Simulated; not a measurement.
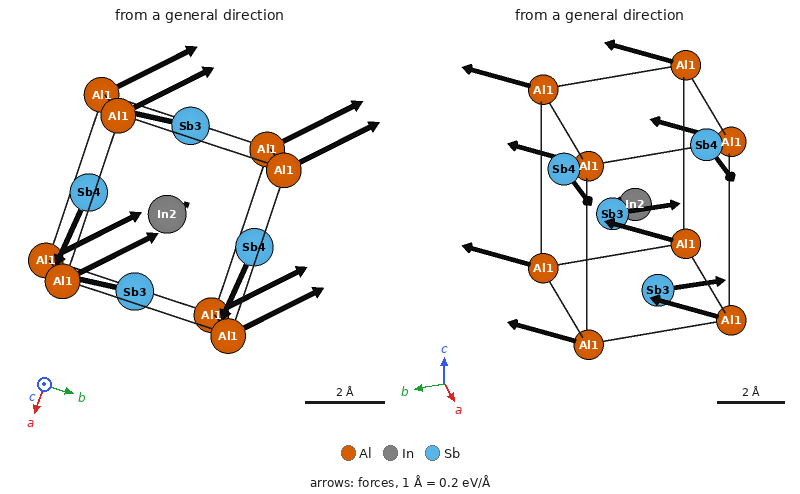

The crystal in a spheres-only representation, seen from two general directions. The edges of the simulation cell are marked. The arrows are the computed forces on the atoms.

System: AlInSb2. Calculation details: DFT PBEsol, scalar-relativistic, plane waves, PAW; a basis cut at 420 eV, an 8×8×6 grid in reciprocal space, Gaussian smearing of 0.05 eV, no spin polarisation.

Q: Is the structure at a minimum of the energy?

A: No. The atoms still feel forces of up to about 0.46 eV/Å, far above a usual threshold of 0.01 to 0.03 eV/Å.

Q: On which atom is the force largest?

A: Al1, about 0.46 eV/Å.

It goes back to a structure listed in the Materials Project. The cell was then strained or its atoms displaced on purpose. It went into a calculation with the program.

Time and hardware: the PBEsol single point behind this (4 atoms in its input) took 46 s on one thread of Intel Xeon Platinum 8259CL (Skylake/Cascade Lake), with a peak memory of 0.63 GiB. The host was shared, and the program was a development build.
